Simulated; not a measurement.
# C3H9Y: one molecule under many settings, part 2 of 2

Gaussian basis; the settings change from run to run.

## 7. PBEsol/def2-SVPD

This run has atoms shaken by 0.08 Å, density fitting with def2-universal-jkfit.

The input, in.yaml:

```yaml
crystal:
  periodic: [false, false, false]
  atoms:
    - {symbol: C, position_ang: [-0.713039, 1.964633, -0.611346]}
    - {symbol: Y, position_ang: [0.476110, 0.102423, -0.501850]}
    - {symbol: C, position_ang: [1.592258, -0.120386, 1.417369]}
    - {symbol: C, position_ang: [-0.670633, -1.717751, -0.975972]}
    - {symbol: H, position_ang: [-0.272128, 2.679098, -1.354831]}
    - {symbol: H, position_ang: [-0.684603, 2.629523, 0.285523]}
    - {symbol: H, position_ang: [-1.780959, 1.886038, -0.662981]}
    - {symbol: H, position_ang: [2.772314, -0.409727, 1.387204]}
    - {symbol: H, position_ang: [1.310706, -1.217403, 2.040488]}
    - {symbol: H, position_ang: [1.377190, 0.543289, 2.116504]}
    - {symbol: H, position_ang: [-0.576609, -2.399563, -1.783341]}
    - {symbol: H, position_ang: [-1.855853, -1.531102, -1.029339]}
    - {symbol: H, position_ang: [-0.855021, -2.681917, -0.210627]}
basis:
  gaussian: {orbitals: def2-SVPD, fitting: {mean_field: def2-universal-jkfit}}
hamiltonian: {xc: {name: PBEsol}}
```

Started as:

```bash
dft run in.yaml --threads 4 --pin off --events-out ev --progress --plain --max-ram 10444MiB
```

Standard output:

```text
Functional definition: PBEsol
  name "PBEsol"
  cite "Perdew et al., Phys. Rev. Lett. 100, 136406 (2008) doi:10.1103/PhysRevLett.100.136406"
  cite "Perdew, Burke & Ernzerhof, Phys. Rev. Lett. 77, 3865 (1996) doi:10.1103/PhysRevLett.77.3865"
  parent pbesol
  exchange = pbesol_x
  correlation = pbesol_c
642 factors; integrals over basis functions are off by at most 3.2e-1 eV
mean field evaluation 1: about -4247.5509 eV, gradient 1.0e2 eV
mean field evaluation 2: about -4165.8050 eV, gradient 1.6e2 eV
mean field evaluation 4: about -4272.8851 eV, gradient 1.8e1 eV
mean field evaluation 8: about -4273.7392 eV, gradient 1.4e-1 eV
mean field evaluation 16: about -4273.7370 eV, gradient 2.9e-5 eV
mean field -4273.73699090 eV, -157.0569375727 hartree, gradient 2.9e-5 eV, S^2 0.000000; 0 other end points of the search recorded, 0 dependent functions left out
reference -4273.73706279 eV, -157.0569402145 hartree; 19, 19 occupied and 147, 147 virtual orbitals, 642 factors
Total energy: -4273.73706279 eV, -157.0569402145 hartree
```

Wall time 0.9 s (4 threads of Intel Xeon 6975P-C, shared host).

## 8. BHLYP/def2-mTZVPP

Options: atoms shaken by 0.03 Å, D4 dispersion.

The input, in.yaml:

```yaml
crystal:
  periodic: [false, false, false]
  atoms:
    - {symbol: C, position_ang: [-0.687789, 2.040691, -0.589470]}
    - {symbol: Y, position_ang: [0.550624, -0.017386, -0.591554]}
    - {symbol: C, position_ang: [1.593873, -0.239788, 1.553091]}
    - {symbol: C, position_ang: [-0.877022, -1.769192, -1.003477]}
    - {symbol: H, position_ang: [-0.347278, 2.769194, -1.329735]}
    - {symbol: H, position_ang: [-0.619494, 2.617318, 0.282708]}
    - {symbol: H, position_ang: [-1.735865, 1.853561, -0.811955]}
    - {symbol: H, position_ang: [2.698239, -0.304140, 1.430501]}
    - {symbol: H, position_ang: [1.350080, -1.220948, 2.009081]}
    - {symbol: H, position_ang: [1.403256, 0.523586, 2.174654]}
    - {symbol: H, position_ang: [-0.611055, -2.314156, -1.874314]}
    - {symbol: H, position_ang: [-1.884047, -1.535790, -1.107522]}
    - {symbol: H, position_ang: [-0.842377, -2.595016, -0.126881]}
basis:
  gaussian: {orbitals: def2-mTZVPP}
hamiltonian: {xc: {name: BHLYP}, dispersion: d4}
output: {forces: true}
```

Same command.

Standard output, cut to the lines that bear on the results:

```text
Functional definition: BHLYP
  name "BHLYP"
  cite "Becke, J. Chem. Phys. 98, 1372 (1993) doi:10.1063/1.464304"
  cite "Becke, Phys. Rev. A 38, 3098 (1988) doi:10.1103/PhysRevA.38.3098"
  cite "Lee, Yang & Parr, Phys. Rev. B 37, 785 (1988) doi:10.1103/PhysRevB.37.785"
[...]
1357 factors; integrals over basis functions are off by at most 1.4e-3 eV
[...]
mean field -4296.17210009 eV, -157.8814126283 hartree, gradient 1.9e-5 eV, S^2 0.000000; 0 other end points of the search recorded, 0 dependent functions left out
[...]
reference -4296.17232830 eV, -157.8814210150 hartree; 19, 19 occupied and 116, 116 virtual orbitals, 1357 factors
Total energy: -4296.43520336 eV, -157.8910814951 hartree
Atom 0 at    -0.687789     2.040691    -0.589470 Å, force     0.400465    -0.669658    -1.455504 eV/Å
Atom 1 at     0.550624    -0.017386    -0.591554 Å, force     0.117232     0.845629     0.669032 eV/Å
[...]
Atom 3 at    -0.877022    -1.769192    -1.003477 Å, force     1.290502    -2.225041     2.797916 eV/Å
Atom 4 at    -0.347278     2.769194    -1.329735 Å, force     0.005127    -0.199670    -0.395997 eV/Å
Atom 5 at    -0.619494     2.617318     0.282708 Å, force    -0.083294     0.482037     1.641520 eV/Å
Atom 6 at    -1.735865     1.853561    -0.811955 Å, force    -0.103569     0.023558     0.076882 eV/Å
Atom 7 at     2.698239    -0.304140     1.430501 Å, force    -0.484644     0.215976     0.025992 eV/Å
Atom 8 at     1.350080    -1.220948     2.009081 Å, force    -0.137733     0.699743    -0.047834 eV/Å
Atom 9 at     1.403256     0.523586     2.174654 Å, force    -0.787167     2.636495     2.435016 eV/Å
Atom 10 at    -0.611055    -2.314156    -1.874314 Å, force     0.321191    -0.644981    -0.998721 eV/Å
Atom 11 at    -1.884047    -1.535790    -1.107522 Å, force    -1.905817     0.545352    -0.148109 eV/Å
Atom 12 at    -0.842377    -2.595016    -0.126881 Å, force     0.007728     1.887918    -1.850775 eV/Å
Dipole moment:     0.660114    -0.055171    -0.761430 e Å
```

Wall time 1.4 s (4 threads of Intel Xeon 6975P-C, shared host).

Largest force 4.728 eV/Å, dipole 4.85 D.

## 9. revPBE0/def2-TZVPP

The input, in.yaml:

```yaml
crystal:
  periodic: [false, false, false]
  atoms:
    - {symbol: C, position_ang: [-0.670182, 2.040606, -0.603577]}
    - {symbol: Y, position_ang: [0.521036, 0.026986, -0.535388]}
    - {symbol: C, position_ang: [1.622139, -0.237807, 1.512743]}
    - {symbol: C, position_ang: [-0.869508, -1.798717, -0.994364]}
    - {symbol: H, position_ang: [-0.314574, 2.747560, -1.367953]}
    - {symbol: H, position_ang: [-0.614319, 2.572947, 0.355781]}
    - {symbol: H, position_ang: [-1.735435, 1.872803, -0.812439]}
    - {symbol: H, position_ang: [2.718248, -0.285824, 1.431858]}
    - {symbol: H, position_ang: [1.311140, -1.161087, 2.020139]}
    - {symbol: H, position_ang: [1.401371, 0.591518, 2.198451]}
    - {symbol: H, position_ang: [-0.601603, -2.350226, -1.907895]}
    - {symbol: H, position_ang: [-1.915095, -1.486370, -1.120454]}
    - {symbol: H, position_ang: [-0.853208, -2.532389, -0.176914]}
basis:
  gaussian: {orbitals: def2-TZVPP}
hamiltonian: {xc: {name: revPBE0}}
output: {forces: true}
```

Same command.

Standard output, cut to the lines that bear on the results:

```text
Functional definition: revPBE0
  name "revPBE0"
  cite "Zhang & Yang, Phys. Rev. Lett. 80, 890 (1998) doi:10.1103/PhysRevLett.80.890"
  cite "Adamo & Barone, J. Chem. Phys. 110, 6158 (1999) doi:10.1063/1.478522"
  cite "Perdew, Burke & Ernzerhof, Phys. Rev. Lett. 77, 3865 (1996) doi:10.1103/PhysRevLett.77.3865"
[...]
1438 factors; their error is unknown
[...]
mean field -4300.40337445 eV, -158.0369090929 hartree, gradient 1.0e-5 eV, S^2 0.000000; 0 other end points of the search recorded, 0 dependent functions left out
[...]
reference -4300.40343274 eV, -158.0369112352 hartree; 19, 19 occupied and 256, 256 virtual orbitals, 1438 factors
Total energy: -4300.40343274 eV, -158.0369112352 hartree
Atom 0 at    -0.670182     2.040606    -0.603577 Å, force    -0.023961     0.057066    -0.008945 eV/Å
[...]
Atom 3 at    -0.869508    -1.798717    -0.994364 Å, force    -0.030246    -0.052342    -0.020013 eV/Å
Atom 4 at    -0.314574     2.747560    -1.367953 Å, force    -0.004298     0.014071    -0.004402 eV/Å
Atom 5 at    -0.614319     2.572947     0.355781 Å, force    -0.004752     0.009574    -0.006203 eV/Å
Atom 6 at    -1.735435     1.872803    -0.812439 Å, force    -0.003666     0.011868    -0.002318 eV/Å
Atom 7 at     2.718248    -0.285824     1.431858 Å, force     0.013581    -0.002501     0.009477 eV/Å
Atom 8 at     1.311140    -1.161087     2.020139 Å, force     0.009441    -0.000773     0.009579 eV/Å
Atom 9 at     1.401371     0.591518     2.198451 Å, force     0.008404    -0.003078     0.007878 eV/Å
Atom 10 at    -0.601603    -2.350226    -1.907895 Å, force    -0.005595    -0.012262    -0.006965 eV/Å
Atom 11 at    -1.915095    -1.486370    -1.120454 Å, force    -0.003598    -0.010752    -0.004339 eV/Å
Atom 12 at    -0.853208    -2.532389    -0.176914 Å, force    -0.006842    -0.008840    -0.007609 eV/Å
Dipole moment:     0.572777     0.029828    -0.588002 e Å
```

Run time: 3.1 s. Hardware: 4 threads of Intel Xeon 6975P-C, shared host; peak memory 0.75 GiB.

Largest force 0.064 eV/Å, dipole 3.95 D.

## 10. revPBE0/def2-mTZVP

Set apart from the defaults: coordinates scaled by 0.92.

The input, in.yaml:

```yaml
crystal:
  periodic: [false, false, false]
  atoms:
    - {symbol: C, position_ang: [-0.616567, 1.877357, -0.555290]}
    - {symbol: Y, position_ang: [0.479353, 0.024827, -0.492557]}
    - {symbol: C, position_ang: [1.492368, -0.218782, 1.391724]}
    - {symbol: C, position_ang: [-0.799948, -1.654819, -0.914815]}
    - {symbol: H, position_ang: [-0.289408, 2.527755, -1.258516]}
    - {symbol: H, position_ang: [-0.565173, 2.367111, 0.327318]}
    - {symbol: H, position_ang: [-1.596601, 1.722979, -0.747444]}
    - {symbol: H, position_ang: [2.500788, -0.262958, 1.317310]}
    - {symbol: H, position_ang: [1.206249, -1.068200, 1.858528]}
    - {symbol: H, position_ang: [1.289261, 0.544197, 2.022575]}
    - {symbol: H, position_ang: [-0.553475, -2.162208, -1.755264]}
    - {symbol: H, position_ang: [-1.761887, -1.367460, -1.030817]}
    - {symbol: H, position_ang: [-0.784952, -2.329798, -0.162761]}
basis:
  gaussian: {orbitals: def2-mTZVP}
hamiltonian: {xc: {name: revPBE0}}
output: {forces: true}
```

Launched as before.

Standard output, cut to the lines that bear on the results:

```text
Functional definition: revPBE0
  name "revPBE0"
  cite "Zhang & Yang, Phys. Rev. Lett. 80, 890 (1998) doi:10.1103/PhysRevLett.80.890"
  cite "Adamo & Barone, J. Chem. Phys. 110, 6158 (1999) doi:10.1063/1.478522"
  cite "Perdew, Burke & Ernzerhof, Phys. Rev. Lett. 77, 3865 (1996) doi:10.1103/PhysRevLett.77.3865"
[...]
1246 factors; integrals over basis functions are off by at most 1.0e-3 eV
[...]
mean field -4297.62869050 eV, -157.9349413385 hartree, gradient 2.1e-5 eV, S^2 0.000000; 0 other end points of the search recorded, 0 dependent functions left out
[...]
reference -4297.62874435 eV, -157.9349433175 hartree; 19, 19 occupied and 98, 98 virtual orbitals, 1246 factors
Total energy: -4297.62874435 eV, -157.9349433175 hartree
Atom 0 at    -0.616567     1.877357    -0.555290 Å, force     0.664421    -1.117903     0.032311 eV/Å
[...]
Atom 3 at    -0.799948    -1.654819    -0.914815 Å, force     0.777438     1.009321     0.248557 eV/Å
Atom 4 at    -0.289408     2.527755    -1.258516 Å, force     1.220500     2.347491    -2.575954 eV/Å
Atom 5 at    -0.565173     2.367111     0.327318 Å, force     0.183165     1.810234     3.254665 eV/Å
Atom 6 at    -1.596601     1.722979    -0.747444 Å, force    -3.622881    -0.565097    -0.705482 eV/Å
Atom 7 at     2.500788    -0.262958     1.317310 Å, force     3.680107    -0.158315    -0.310164 eV/Å
Atom 8 at     1.206249    -1.068200     1.858528 Å, force    -1.055075    -3.135236     1.731644 eV/Å
Atom 9 at     1.289261     0.544197     2.022575 Å, force    -0.749831     2.812813     2.334551 eV/Å
Atom 10 at    -0.553475    -2.162208    -1.755264 Å, force     0.928123    -1.826912    -3.072167 eV/Å
Atom 11 at    -1.761887    -1.367460    -1.030817 Å, force    -3.554344     1.054640    -0.426067 eV/Å
Atom 12 at    -0.784952    -2.329798    -0.162761 Å, force     0.047478    -2.493096     2.774285 eV/Å
Dipole moment:     0.523984     0.027420    -0.537815 e Å
```

Wall time 1.3 s (4 threads of Intel Xeon 6975P-C, shared host).

Largest force 3.734 eV/Å, dipole 3.61 D.

## 11. All runs side by side

| level | charge | multiplicity | geometry | functions | energy (eV) | time |
| --- | --- | --- | --- | --- | --- | --- |
| PBE0/x2c-TZVPPall | 0 | 1 | shaken, point charge | 298 | -95348.920 | 26 s |
| B3LYP5/ANO-RCC-VTZP | 0 | 1 | relaxed | 284 | -95364.727 | 4.6 s |
| SVWN5/STO-3G | 0 | 1 | relaxed | 51 | -92840.935 | 1.6 s |
| B97/def2-mTZVPP | 1 | 2 | shaken | 135 | -4291.795 | 9 s |
| r2SCAN50/x2c-TZVPPall | 0 | 3 | shaken | 298 | -95334.900 | 21 s |
| PBEsol/def2-SVPD | 0 | 1 | shaken | 166 | -4273.737 | 0.9 s |
| BHLYP/def2-mTZVPP | 0 | 1 | shaken | 135 | -4296.435 | 1.4 s |
| revPBE0/def2-TZVPP | 0 | 1 | relaxed | 275 | -4300.403 | 3.1 s |
| revPBE0/def2-mTZVP | 0 | 1 | scaled | 117 | -4297.629 | 1.3 s |

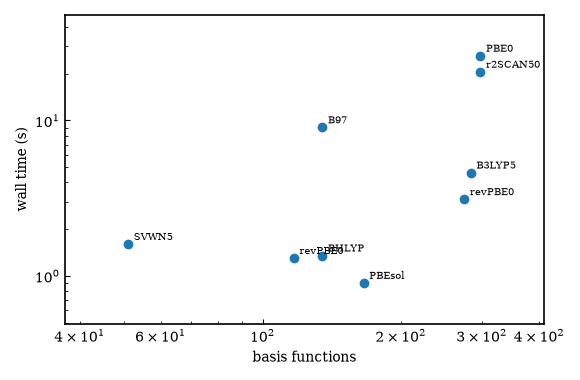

Wall time against the number of basis functions (shared host).

## 12. Outcome

The summary covers parts 1 to 2.

| quantity | value |
| --- | --- |
| runs | 9 |
| quickest | PBEsol/def2-SVPD, 0.9 s |
| slowest | PBE0/x2c-TZVPPall, 26 s |
| spread of total energies, same state and geometry | 91064.3 eV |
| dipole, same state and geometry | 2.80 to 3.95 D |

What this shows: PBE0/x2c-TZVPPall took 29 times as long as PBEsol/def2-SVPD. The jobs differ in tasks and options as well as level. Total energies at one charge and spin differ by 91064 eV between levels, so only differences within one level mean anything. Some of these runs are scalar-relativistic and others not, which shifts the totals of all-electron atoms past neon by eV; core potentials, where a basis has them, take the core out of the total altogether. At the PBE0-D4/def2-TZVP geometry and in the same state, runs without warnings or point charges leave forces up to 0.78 eV/Å (SVWN5/STO-3G), against 4.7 eV/Å where the atoms were moved.
